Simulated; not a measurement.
# VSe2 (P-3m1): converging λ and the resistivity

Aim: find which meshes, smearing and cutoff the coupling and resistivity of VSe2 (P-3m1) need. The first relaxation steps of the session are not shown, so no cell shown is the starting entry, unless a step says so.

Main program and level: unnamed code; DFT PBEsol, scalar-relativistic, plane waves, PAW.

Experimental background.

“Signatures of the Kondo effect in VSe2” (2017, pmc:5591204) reports for VSe2, by relaxation calorimetry (several co-aligned crystals with interlayer V ions; possible Kondo enhancement): Sommerfeld coefficient γ (from high-temperature part of zero-field C/T versus T^2 below 10 K) 28.3 ± 0.2 mJ/(mol K²).

## Step 1: The cell after earlier relaxation steps

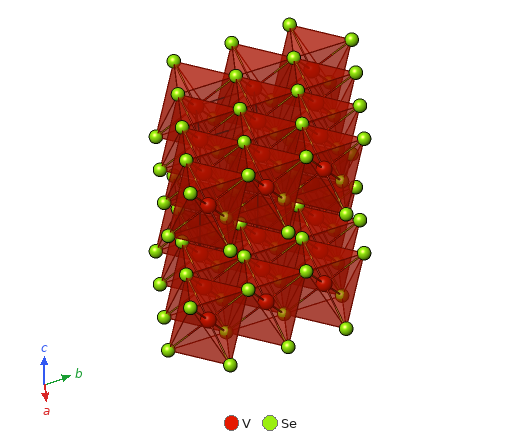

Start, viewed from a free direction; vanadium red, selenium green. 3×2×1 cells are drawn. Some periodic images of atoms are drawn too.

## Step 2: Relaxing tightly for phonons

Phonons are second derivatives about the minimum, so the remaining forces must be small: the thresholds are tightened. Earlier relaxation steps are not shown.

Contents of input.yaml:

```yaml
crystal:
  lattice:
    - [3.27761083, 0.0, 0.0]
    - [-1.638805415, 2.8384942425, 0.0]
    - [0.0, 0.0, 6.1520037527]
  atoms:
    - { symbol: V, position: [0.0, 0.0, 0.0], spin: 0.28 }
    - { symbol: Se, position: [0.3333333333, 0.6666666667, 0.2550793895] }
    - { symbol: Se, position: [0.6666666667, 0.3333333333, 0.7449206105] }
kpoints:
  mp_grid: { grid: [9, 9, 5] }
hamiltonian:
  xc: pbesol
scf:
  occupations: { method: gaussian, width: 0.15 }
output:
  forces: true
  stress: true
  eigenvalues: true
  populations: true
magnetization:
  spin_polarized: true
relax:
  adjacent_minimum: "off"
  f_tol: 0.001
  max_steps: 60
  cell: { stress_tol: 0.01 }
```

Command:

```
$ dft run input.yaml --threads 4 --pin off --max-ram 16384MiB --backend cpu --events-out ev --progress --plain --runs-dir out
```

Numbers of over 12 decimals in the logs are rounded to 6 here.

The program printed:

```text
[the first part of the log is left out]
  E_closure    = -0.000000  (closes the sum)
  Σ components = -13735.892408   (vs F -13735.892408, Δ=0.00e0)
--- Forces (eV/Å), atoms counted from 1 ---
  atom   1  V     -0.00000000    -0.00000000     0.00000000
  atom   2  Se     0.00000000    -0.00000000    -0.00020345
  atom   3  Se     0.00000000     0.00000000     0.00020345
  max |Σ_I F_I| component: 1.05e-30 eV/Å
--- Stress (GPa, compression-positive) ---
       -0.001296       0.000000       0.000000
        0.000000      -0.001296      -0.000000
        0.000000      -0.000000      -0.001287
  P = ⅓ Tr σ = -0.0013 GPa (-0.013 kbar)
--- Band table (eV; the first three rows and the last of 100) ---
  k-point 0 ↑: bands = ["-52.8946", "-36.3198", "-36.3198", "-36.3193", "-36.3193", "-36.2859", "-36.2859", "-36.2855", "-36.2855", "-36.2709", "-36.2701", "-26.8514", "-26.8514", "-26.7985", "-3.4584", "-2.0261", "5.1356", "9.1862", "9.1862", "10.9575", "11.1233", "11.4055", "11.4055", "12.5719", "12.5719", "14.8432", "14.8432", "17.8483"]
  k-point 1 ↑: bands = ["-52.8946", "-36.3198", "-36.3198", "-36.3193", "-36.3193", "-36.2859", "-36.2859", "-36.2855", "-36.2855", "-36.2709", "-36.2702", "-26.8514", "-26.8514", "-26.7985", "-3.3660", "-2.1832", "5.5140", "9.1966", "9.1966", "9.7765", "11.4030", "11.4030", "11.7333", "12.5049", "12.5049", "14.9381", "14.9381", "18.1264"]
  k-point 2 ↑: bands = ["-52.8946", "-36.3198", "-36.3198", "-36.3193", "-36.3193", "-36.2858", "-36.2858", "-36.2856", "-36.2856", "-36.2706", "-36.2704", "-26.8514", "-26.8514", "-26.7986", "-3.1409", "-2.5073", "6.4441", "8.3441", "9.2138", "9.2138", "11.3990", "11.3990", "11.9709", "12.4039", "12.4039", "15.0861", "15.0861", "18.3590"]
  k-point 49 ↓: bands = ["-52.8827", "-36.3177", "-36.3166", "-36.3166", "-36.3164", "-36.2872", "-36.2872", "-36.2872", "-36.2858", "-36.2679", "-36.2679", "-26.9286", "-26.9286", "-26.7695", "-0.9724", "-0.9724", "6.5085", "6.5085", "6.7819", "7.6676", "8.7639", "8.7639", "12.1649", "12.1649", "12.3670", "14.4426", "14.4426", "18.3420"]
--- Relaxed structure (4 steps of the walk, 3 accepted, 1 SCFs on fresh bases) ---
  F+E_penalty+E_count = -13735.89240845 eV   max|allowed force component| = 2.034e-4 eV/Å   (the final SCF, on the basis selected at the relaxed cell)
  cell:  # Å, volume = 57.1042 Å³
    - [3.274372, 0.0, 0.0]
    - [-1.637186, 2.835689, 0]
    - [0.0, 0, 6.150090]
  atoms:
    - { symbol: V, position: [0, 0, 0.0] }
    - { symbol: Se, position: [0.333333, 0.666667, 0.255379] }
    - { symbol: Se, position: [0.666667, 0.333333, 0.744621] }
--- Löwdin populations: 3 sites ---
  site symbol       q [e]    m [muB]
     0      V     12.4447     0.0000
     1     Se     16.1797    -0.0000
     2     Se     16.1797    -0.0000
  spilling = 0.004355 (of n_electrons = 45.000000)
```

Run time: 16 s. Hardware: 4 threads of Arm Neoverse V2, shared host; peak memory 0.48 GiB; 60 s of CPU time.

Little changed from the start: no atom moved by 0.005 Å and no cell edge by 0.1 %.

Numbers from this step:

| Quantity | Value |
| --- | --- |
| pressure | -0.001293 GPa |
| volume per atom | 19.03 Å³ |
| metallic on mesh | yes |
| gap on the k-mesh | 0 eV |

The largest force is now 2.0e-4 eV/Å and the largest stress component 0.0013 GPa, small enough for phonons.

## Step 3: Electron–phonon run: k mesh 12×12×5

The k mesh carries the ground state and the response; it alone departs from the middle rung (q 3×3×1, k 9×9×4, scattering 12×12×8, Methfessel–Paxton 0.2 eV or Gaussian 0.15 eV for a magnet, default cutoff).

Contents of input.yaml:

```yaml
crystal:
  lattice:
    - [3.2743718804, 0.0, 0.0]
    - [-1.6371859402, 2.8356892299, 0.0]
    - [0.0, 0.0, 6.1500896803]
  atoms:
    - { symbol: V, position: [0.0, 0.0, 0.0] }
    - { symbol: Se, position: [0.3333333333, 0.6666666667, 0.2553785377] }
    - { symbol: Se, position: [0.6666666667, 0.3333333333, 0.7446214623] }
kpoints:
  mp_grid: { grid: [12, 12, 5] }
hamiltonian:
  xc: pbesol
scf:
  occupations: { method: methfessel_paxton, width: 0.2 }
output:
  eigenvalues: true
phonons:
  method: dfpt
  qmesh: [3, 3, 1]
  temperatures: { t_max: 1000, t_step: 50 }
  qpath:
    path:
      - [[0.0, 0.0, 0.0], [0.5, 0.0, 0.0], [0.33333333, 0.33333333, 0.0], [0.0, 0.0, 0.0], [0.0, 0.0, 0.5], [0.5, 0.0, 0.5], [0.33333333, 0.33333333, 0.5], [0.0, 0.0, 0.5]]
      - [[0.5, 0.0, 0.5], [0.5, 0.0, 0.0]]
      - [[0.33333333, 0.33333333, 0.5], [0.33333333, 0.33333333, 0.0]]
    npoints: 10
  electrical_resistivity:
    mesh: [12, 12, 8]
    temperatures: [20.0, 50.0, 80.0, 100.0, 150.0, 200.0, 273.0, 300.0, 400.0, 500.0, 600.0, 800.0]
  superconductivity: { mesh: [12, 12, 8], eliashberg_equations: false }
```

The program printed:

```text
[...]
Crystal: 3 atoms, lattice volume = 57.104 Å³
Basis set: ecut = 420 eV, 1149 PW (Γ), exchange–correlation on 48×48×90 points (8 copies of the dense FFT grid, shifted against one another)
Bands: 27, of which v1, the nominal top of the filled ones, is band 23 counted from 1 (22 counted from 0)
Symmetry: 12 space group operations
k-points: 81 of 720
[...]
SCF iter   1: F=—  HF=-13735.882860 eV  |F-HF|=—  |Δ(HF+E_count)|=         —  Δρ=6.72e-3  dr2=2.75e-2  ethr=1.77e-3  ⟨swp⟩=4.5  Hψ=7531  notcnv=0
[...]
SCF iter  10: F=-13735.879323 eV  HF=-13735.879323 eV  |F-HF|=1.82e-12  |Δ(HF+E_count)|=    0.00e0  S|Δr|=    0.00e0  Δρ=4.86e-8  dr2=2.06e-12  ethr=1.00e-12  ⟨swp⟩=4.7  Hψ=8050  notcnv=0
SCF 1 converged in 10 iterations: F = -13735.879323 eV  dr2 = 2.06e-12
[...]
phonons: the bands overlap, so this run is a metal and interpolates without the dipole-dipole term. If the crystal is really an insulator or semiconductor, its LO-TO splitting is missing
NSCF: frozen V_eff on 81 k-points
[...]
DFPT response loops at q = (0, 0, 0) (fractional): preconditioner auto → Kerker (q_TF=auto, 2.622 Å⁻¹) (partly filled bands, converged f_vac=0.026); β = 1.00, the filter's whole step (`scf.mixing.beta` (0.50) is not read by the response loops under this deck's `scf.mixing.preconditioner`; to damp them name `kerker` or `kerker_dos`, under which they read `scf.mixing.beta`, and type it under 1.00, their step now; both keys bind the ground state too); Broyden in place of MSR1
[...]
SCF iter   1: F=—  HF=-13735.882860 eV  |F-HF|=—  |Δ(HF+E_count)|=         —  Δρ=6.72e-3  dr2=2.75e-2  ethr=1.77e-3  ⟨swp⟩=4.5  Hψ=7531  notcnv=0
[...]
SCF iter  10: F=-13735.879323 eV  HF=-13735.879323 eV  |F-HF|=3.64e-12  |Δ(HF+E_count)|=    0.00e0  S|Δr|=    0.00e0  Δρ=4.95e-8  dr2=2.15e-12  ethr=1.00e-12  ⟨swp⟩=2.0  Hψ=4254  notcnv=0
SCF 2 converged in 10 iterations: F = -13735.879323 eV  dr2 = 2.15e-12
[...]
SCF converged after 10 iterations
Stability not checked: this state was not tested for a lower state beside it, because cold or Methfessel-Paxton smearing, or corrected tetrahedra, fill the levels in a way that the test cannot read (fill_not_monotonic; see scf.lower_state_search)
Free energy (F): -13735.879323 eV
[...]
Internal energy: -13735.874390 eV  (E = F + TS)
E sigma→0 (E₀):  -13735.878090 eV
Entropy (-TS):   -0.004933 eV (-1.644 meV/atom)
Fermi energy:    11.460394 eV
[...]
--- Band table (eV; the first three rows and the last of 81) ---
  k-point 0: bands = [... 19 lower, 10.9585, 11.1208, 11.4013, 11.4013, 12.5740, 12.5740, 14.8419, 14.8419]
  k-point 1: bands = [... 19 lower, 9.7767, 11.3987, 11.3987, 11.7314, 12.5069, 12.5069, 14.9369, 14.9369]
  k-point 2: bands = [... 19 lower, 9.2115, 11.3947, 11.3947, 11.9686, 12.4059, 12.4059, 15.0849, 15.0849]
  k-point 80: bands = [... 19 lower, 7.6692, 8.7633, 8.7633, 12.1602, 12.1602, 12.3635, 14.4394, 14.4394]
--- Phonons (Γ-DFPT): 4 representative perturbations + reference (Σ response iterations 17) ---
  ASR residual: 1.761e-5 → 0.000e0 eV/Å²; symmetrization residual: 2.292e-7 eV/Å²
  ASR residual per site (eV/Å²): 1.76e-5 7.07e-6 7.07e-6
  Γ frequencies (cm⁻¹): 0.00 0.00 0.00 148.02 148.02 218.51 229.91 229.91 365.61
--- Phonons (arbitrary-q DFPT): 3 irreducible q on the 3×3×1 mesh ---
  q = [0.0000, 0.0000, 0.0000] (star 1, of the zone-centre solve; hermiticity 2.42e-8, symmetrization 5.10e-13): -0.00 -0.00 -0.00 148.02 148.02 218.51 229.91 229.91 365.61
  q = [0.0000, 0.3333, 0.0000] (star 6, 6 solved perturbations on 390 of 720 k-point pairs; hermiticity 3.12e-8, symmetrization 4.97e-13): 59.84 95.39 95.66 151.81 174.87 187.20 196.12 239.40 307.38
  q = [0.3333, 0.3333, 0.0000] (star 2, 4 solved perturbations in 994 linear systems a pass and spin channel, the states on 366 of 720 k-point pairs; hermiticity 2.94e-8, symmetrization 7.08e-9): 117.27 117.27 121.02 185.45 185.45 200.80 248.29 248.29 251.78
  sum rule: each row above includes the acoustic sum rule's correction from the zone centre's row sums; it moved no ω² by more than (0.31 cm⁻¹)²
  mesh force constants: q→R imaginary residual 0.00e0; ASR residual 1.761e-5 → 0.000e0 eV/Å²; symmetrization residual 8.882e-15 eV/Å²
  interpolated dispersion: 93 rows × 9 modes
  density of states and harmonic sums: on the 24×24×10 q-mesh, interpolated from the force constants of a 3×3×1 supercell (no non-analytic term)
  largest difference from the sums on the solved wave vectors: F 6.85e-2 eV, S 9.72e-5 and C_V 2.87e-5 eV/K
  zero-point energy: 0.095898 eV/cell   skipped modes (ω ≤ 0): 3   left out of the sums: 5.79e-5 of the cell's modes: C_V's classical limit lies that fraction below 3 k_B per atom; for a crystal, a wire or a layer, F and S can be off by more, and a phonons.interpolated_qmesh denser along its periods is the remedy for the sampling
--- Electrical resistivity: potentials and phonons of a 3×3×1 supercell ---
  scattering by harmonic phonons alone, with no dipole-dipole term; scattering by other electrons, impurities, surfaces and spin disorder is left out, and so is spin–orbit coupling
  the resistivity is that of a variational response, whose dependence on the energy is improved iteratively
  at the Fermi level of each mesh (of a tensor a third of its trace):
           mesh   spin    states/(eV spin)  plasma energy (eV)         λ      λ_tr    ħω_log (meV)
        12×12×8                     1.2580              3.6732    1.0865    1.4905          11.843
          6×6×4                     1.0964              2.8160    1.0215    1.5976          10.497
  resistivity on the deck's mesh, µΩ·cm:
     T (K)       trace/3  mesh converged            xx            yy            zz    lowest order   relaxation time
     20.00     5.4430e-1              no     4.5297e-1     4.5297e-1     7.2695e-1        1.3440e0         5.6885e-1
     50.00      9.0499e0              no      7.7179e0      7.7179e0      1.1714e1        1.3589e1          8.2081e0
     80.00      2.2394e1              no      1.8505e1      1.8505e1      3.0173e1        2.9629e1          2.0017e1
    100.00      3.2164e1              no      2.6133e1      2.6133e1      4.4224e1        4.0858e1          2.8649e1
    150.00      5.7202e1              no      4.5180e1      4.5180e1      8.1246e1        6.9171e1          5.0710e1
    200.00      8.2108e1              no      6.3847e1      6.3847e1      1.1863e2        9.7371e1          7.2643e1
    273.00      1.1818e2              no      9.0721e1      9.0721e1      1.7309e2        1.3848e2          1.0446e2
    300.00      1.3149e2              no      1.0060e2      1.0060e2      1.9329e2        1.5372e2          1.1622e2
    400.00      1.8098e2              no      1.3703e2      1.3703e2      2.6887e2        2.1054e2          1.5998e2
    500.00      2.3101e2              no      1.7337e2      1.7337e2      3.4627e2        2.6817e2          2.0425e2
    600.00      2.8177e2              no      2.0977e2      2.0977e2      4.2578e2        3.2677e2          2.4919e2
    800.00      3.8602e2              no      2.8319e2      2.8319e2      5.9167e2        4.4743e2          3.4144e2
  mean free path at 20 K (of a tensor a third of its trace): 466 nm by what each carries, 279 by the Fermi surface alone
  Hall coefficient in a weak field at 20 K (a third of the trace): 2.689e-10 m³/C (as a tensor it moves by 17.2 % between the two finest meshes); by each state's relaxation time: 2.946e-10 m³/C; by a constant relaxation time: 1.489e-10 m³/C
[...]
the resistivity times a path that all electrons share, by the Fermi surface of the deck's mesh alone (a third of the trace): 1.597e-15 Ω·m²
  not converged in the mesh (λ; λ_tr; the resistivity at 20 K by 245.36 %; the resistivity at 50 K by 153.19 %; the resistivity at 80 K by 123.15 %; the resistivity at 100 K by 112.73 %; the resistivity at 150 K by 100.77 %; the resistivity at 200 K by 96.37 %; the resistivity at 273 K by 92.93 %; the resistivity at 300 K by 91.78 %; the resistivity at 400 K by 87.47 %; the resistivity at 500 K by 83.23 %; the resist [...]
  vibrations of 9 cells: unjudged by the run; compare a larger repeat
  the changes of the potential over all sites missed a rigid shift's by 0.00 % (the site terms' by 0.06 %)
  between the force constants' wavevectors the phonons are obtained by Fourier interpolation alone: along a vector of fewer than three repeats the shortest translation of the supercell is 6.150 Å, and under 7.500 Å the phonon self-energy is left out by default: enlarge phonons.supercell (under dfpt, phonons.qmesh)
--- Superconductivity: potentials and phonons of a 3×3×1 supercell ---
  pairing by harmonic phonons, in the closed forms alone; spin fluctuations are left out, and so is spin–orbit coupling
           mesh         λ    ħω_log (meV)  μ* declared at (meV)
        12×12×8    1.0865          11.843               16.184
          6×6×4    1.0215          10.497               14.944
  λ by the species' shares of the modes' patterns: V 0.4839, Se 0.6026
  transition temperature on the deck's mesh (K), isotropic and anisotropic, restricted to the Fermi surface (FSR) and over the full bandwidth (FBW), and the last with the density of states resolved in a narrower window:
        μ*   McMillan   Allen–Dynes      iso. FSR      iso. FBW    aniso. FSR    aniso. FBW  narrow window
      0.08     11.738        12.819             -             -             -             -              -
      0.10     10.803        11.700             -             -             -             -              -
      0.12      9.881        10.626             -             -             -             -              -
      0.13      9.426        10.104             -             -             -             -              -
      0.14      8.975         9.592             -             -             -             -              -
      0.16      8.087         8.598             -             -             -             -              -
      0.20      6.387         6.732             -             -             -             -              -
  not judged without the Eliashberg equations: between neighbouring meshes, the two finest first, λ moves by 5.98 %
  vibrations of 9 cells: unjudged by the run; compare a larger repeat
[...]
```

Run time: 3.9 min. Hardware: 4 threads; peak memory 1.8 GiB.

Numbers from this step:

```
zero point energy                                                              : 0.09590 eV/cell
share of imaginary modes in the plain interpolation between solved wavevectors : 0
highest frequency, solved or plainly interpolated                              : 371.1 cm⁻¹
Debye temperature (second moment)                                              : 346 K
resistivity at 300 K                                                           : 131.5 μΩ cm, mean of the axes
coupling constant λ                                                            : 1.086
density of states at the Fermi level                                           : 1.258 states/eV a spin and cell
log mean phonon energy ħω_log                                                  : 11.84 meV
transport coupling constant λ_tr                                               : 1.71, 1.71, 1.051 (xx, yy, zz)
Drude plasma energy                                                            : 4.184, 4.184, 2.339 eV (xx, yy, zz)
resistivity times mean free path                                               : 10.62, 10.62, 26.68 × 10⁻¹⁶ Ω m² (xx, yy, zz)
second-moment phonon energy ħω₂                                                : 16.18 meV
```

Solved on the 3×3×1 mesh alone; all other wavevectors are interpolated, and an axis with one point has no dispersion of its own. Phonon branches along the path, in cm⁻¹:

```
    point  branch 1  branch 2  branch 3  branch 4  branch 5  branch 6  branch 7  branch 8  branch 9
        Γ         0         0         0       148       148       218       230       230       366
        M        35       121       128       156       161       186       215       236       296
        K       117       117       121       185       185       201       248       248       252
        Γ         0         0         0       148       148       218       230       230       366
        A        81        81       105       114       114       181       235       235       371
        L        30       137       140       145       168       180       192       244       298
        H       120       120       144       175       182       182       249       249       259
        A        81        81       105       114       114       181       235       235       371
jump to L        30       137       140       145       168       180       192       244       298
        M        35       121       128       156       161       186       215       236       296
jump to H       120       120       144       175       182       182       249       249       259
        K       117       117       121       185       185       201       248       248       252
```

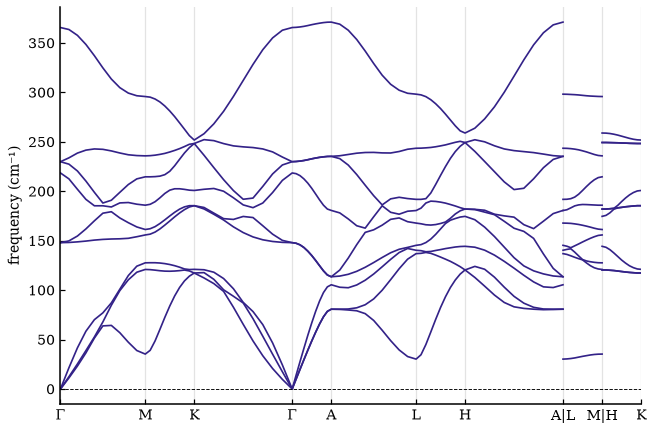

Phonon branches along the path.

The Eliashberg function α²F has structure finer than the step of the table below, so its rows give means over 2.5 meV, whole bins alone (the curve runs from 0.18 to 45.8 meV). Peaks (meV: height): α²F 7.73: 0.667, 15.28: 0.345, 21.39: 0.472, 24.26: 0.345, 29.65: 0.835, 36.84: 0.246; α²F tr 7.73: 1.02, 21.39: 0.673, 24.26: 0.528, 29.65: 1.24, 36.84: 0.283.

The Eliashberg function α²F by phonon energy; means over each step:

| phonon energy (meV) | α²F | α²F tr |
| --- | --- | --- |
| 2.5 | 0.00136 | 8.3e-4 |
| 5.0 | 0.0788 | 0.0915 |
| 7.5 | 0.466 | 0.691 |
| 10.0 | 0.458 | 0.688 |
| 12.5 | 0.223 | 0.285 |
| 15.0 | 0.249 | 0.269 |
| 17.5 | 0.104 | 0.116 |
| 20.0 | 0.219 | 0.295 |
| 22.5 | 0.252 | 0.355 |
| 25.0 | 0.239 | 0.361 |
| 27.5 | 0.0903 | 0.0994 |
| 30.0 | 0.314 | 0.431 |
| 32.5 | 0.0178 | 0.0171 |
| 35.0 | 0.0829 | 0.0952 |
| 37.5 | 0.130 | 0.150 |
| 40.0 | 0.0418 | 0.0547 |
| 42.5 | 0.0304 | 0.0459 |

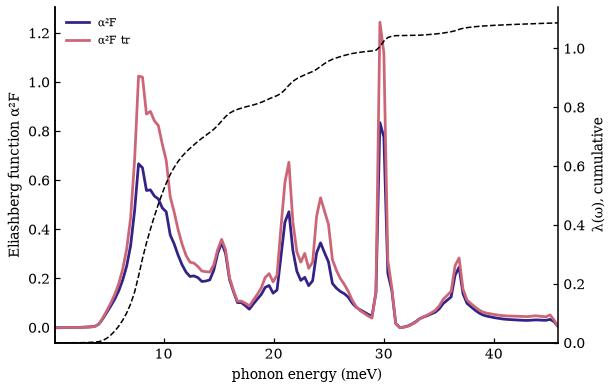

Eliashberg function α²F, plotted against phonon energy. The dashed line is the running λ.

Phonon-limited, linearised Boltzmann equation on a 12x12x8 mesh. Resistivity against temperature; values in μΩ cm:

```
temperature (K)  along x  along z
             20    0.453    0.727
             50     7.72     11.7
             80     18.5     30.2
            100     26.1     44.2
            150     45.2     81.2
            200     63.9      119
            273     90.7      173
            300      101      193
            400      137      269
            500      173      346
            600      210      426
            800      283      592
```

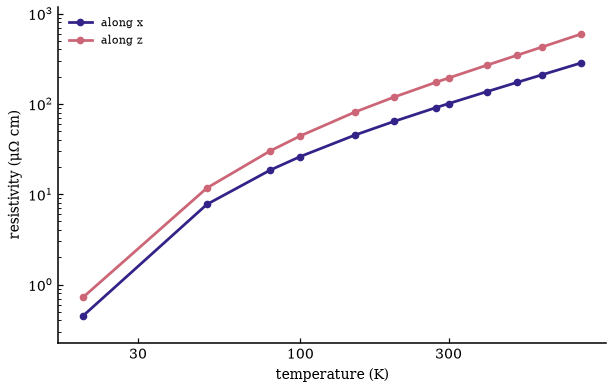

Resistivity, plotted against temperature.

[end of part 1 of 8]

[Logs are printed without paths, hosts, clocks, repeated set-up lines and the standing remarks that a program may print on its own settings, such as how far it seeks lower states.]

[Hosts, paths, dates, database ids (printed as entryN), source tags and the programs' standing remarks are cut or masked in the printed files.]
